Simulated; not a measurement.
# Sb (R-3m, 2 atoms in the cell): stress along the axis against strain, fitted and tested on a withheld row

System: Sb (R-3m, 2 atoms in the cell), 2 Sb in the cell. From the study “Sb (R-3m, 2 atoms in the cell) under uniaxial strain along c”.

Method: DFT LDA, scalar-relativistic, plane waves, PAW; PAW set soft_1. Settings shared by all rows: cutoff 420 eV, 12×12×12 k-mesh. Spin-orbit coupling is left out, which can matter for the heavy elements here. The PAW files were made for PBE; the program adapts parts of them to the functional of the run, but their partial waves stay those of PBE, an approximation that was not tested in this session. Only the zone centre was solved, so an instability at another wavevector cannot show here.

Stress is positive in compression; energies are extrapolated to zero smearing, and E0 is that at rest; the edges not held and the atoms are relaxed in each cell; all runs use 12×12×12 k points and Methfessel-Paxton smearing of 0.2 eV.

Computed values, one withheld:

```
strain (%)  stress along the axis (GPa)
        -4                        1.937
        -3                        1.438
        -2                        0.939
        -1                        0.459
         0                        0.002
         1                       -0.430
         2                       -0.825
         3                       -1.182
         4                            ?
```

**Question.** What stress along the axis should the row at strain = 4 % hold? Fit a suitable law to the other rows.

**Law.** Hooke's law makes the stress proportional to the strain at first, and higher-order elasticity bends the line, so a cubic is fitted; stress is positive in compression. In symbols, σ = c0 + c1 x + c2 x² + c3 x³, x in %, with stress along the axis in GPa.

**Fit.** Least squares on 8 rows gives c0 = 0.0013312, c1 = -0.44601, c2 = 0.013949 and c3 = 0.001101.

```
strain (%)  computed      fit  computed − fit
        -4     1.937   1.9381         -0.0011
        -3     1.438   1.4352          0.0028
        -2     0.939   0.9403         -0.0013
        -1     0.459   0.4602         -0.0012
         0     0.002   0.0013          0.0007
         1    -0.430  -0.4296         -0.0004
         2    -0.825  -0.8261          0.0011
         3    -1.182  -1.1814         -0.0006
```

The slope at zero strain gives a Young’s modulus of −100 c1 = 44.6 GPa along c.

**Prediction.** At strain = 4 % the law predicts -1.4891 GPa. The computed value is -1.504 GPa, 0.0149 below the prediction (1.0 % of it). The row lies beyond the fitted rows, so this is an extrapolation. The miss is 11 times the rms residual of the fit, 0.0013.

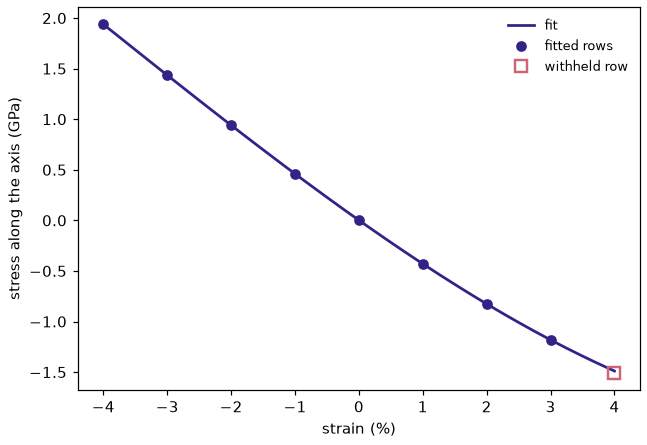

The rows, the fitted law and the withheld row.

Measured cost of this study's runs, whether or not they are used above (LDA, Sb, 2 atoms, k-mesh 12×12×12, cutoff 420 eV), all on 4 threads of Intel Xeon at 2.50GHz (Skylake/Cascade Lake), shared host:

| run | runs | wall time |
| --- | --- | --- |
| cell relaxation | 10 | 25 to 93 s each |
| DFPT phonons | 9 | 69 to 91 s each |

[Logs are printed without paths, hosts, clocks, repeated set-up lines and the standing remarks that a program may print on its own settings, such as how far it seeks lower states.]

[Hosts, paths, dates, database ids (printed as entryN), source tags and the programs' standing remarks are cut or masked in the printed files.]
